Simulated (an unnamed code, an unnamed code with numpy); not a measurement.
## LiF (Griceite): gap shift against temperature, fitted and tested on a withheld row

System: LiF (Griceite), 1 Li and 1 F in the cell, space group Fm-3m. Cell as run: a = 2.848, b = 2.848, c = 2.848 Å, angles 60.0, 60.0, 60.0°, 2 atoms. From the study “LiF (Griceite): the band gap under zero-point and thermal motion”.

Method: DFT LDA, scalar-relativistic, plane waves, PAW (unnamed code). Settings shared by all rows: cutoff 420 eV. The cell is held at the given size, where this functional leaves a pressure of -6.5 GPa; gaps, masses and elastic constants belong to that cell.

Zone-centre optical modes alone, quadratic order.

Computed values, one withheld:

| temperature (K) | gap shift (meV) |
| --- | --- |
| 0 | -41.3 |
| 100 | -43.3 |
| 200 | ? |
| 300 | -74.8 |
| 400 | -94.9 |
| 600 | -137.1 |
| 800 | -180.4 |

Q: What gap shift should the row at temperature = 200 K hold? Fit a suitable law to the other rows.

**Law.** Each mode shifts a level in proportion to n + 1/2, with n its Bose–Einstein occupation. With one effective oscillator the shift is a straight line in n = 1/(exp(Θ/T) − 1); trying Θ in steps of 10 K on the rows given, the residuals are least at Θ = 370 K. In symbols, ΔE = c0 + c1 n, with gap shift in meV.

**Fit.** Least squares on 6 rows: the means are 0.661135 for n and -95.3 for the value; the sums about the means are Sxx = 2.24606 and Sxy = -183.732. So c1 = Sxy/Sxx = -81.802 and c0 = -95.3 − c1 × 0.661135 = -41.218.

| temperature (K) | n | computed | fit | computed − fit |
| --- | --- | --- | --- | --- |
| 0 | 0 | -41.3 | -41.22 | -0.08 |
| 100 | 0.02535 | -43.3 | -43.29 | -0.01 |
| 300 | 0.41107 | -74.8 | -74.84 | 0.04 |
| 400 | 0.65709 | -94.9 | -94.97 | 0.07 |
| 600 | 1.1727 | -137.1 | -137.15 | 0.05 |
| 800 | 1.7006 | -180.4 | -180.33 | -0.07 |

With one oscillator the zero-point shift would be half of c1, -40.9 meV; the intercept gives -41.2 meV.

**Prediction.** At temperature = 200 K, n = 0.18657, so the law predicts -56.48 meV. The computed value is -56.5 meV, within one unit of its last digit of the prediction. The row lies between fitted rows, so this is an interpolation. The miss is of the size of the rounding of the printed values.

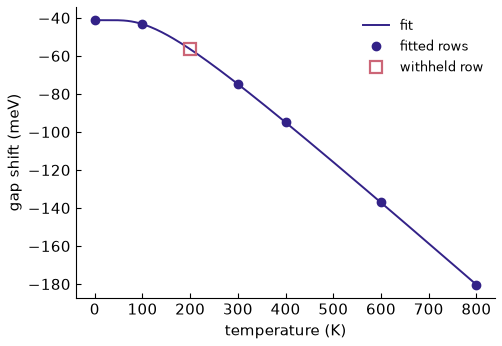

The rows, the fitted law and the withheld row.

Wall times in the study that this comes from, which may hold more runs than are used here (unnamed code, LDA, LiF, 2 atoms, cutoff 420 eV), all on 4 threads of Intel Xeon 6975P-C (Granite Rapids), shared host:

| run | k-mesh | dense mesh | runs | wall time |
| --- | --- | --- | --- | --- |
| SCF | 8×8×8 | – | 1 | 0.99 s |
| SCF | 10×10×10 | – | 1 | 0.21 s |
| SCF, dense-mesh levels and bands, from a saved state | 10×10×10 | 22×22×22 | 1 | 0.5 s |
| SCF and states at listed k-points, from a saved state | 10×10×10 | – | 4 | 0.22 to 0.28 s each |
| DFPT phonons | 10×10×10 | – | 1 | 1.8 s |
| SCF and states at listed k-points | 10×10×10 | – | 2 | 0.39 s each |

Each time is that of one step. Some steps read the files of earlier runs, which need not all be listed here.

[Hosts, paths, dates, database ids (printed as entryN), source tags and the programs' standing remarks are cut or masked in the printed files.]
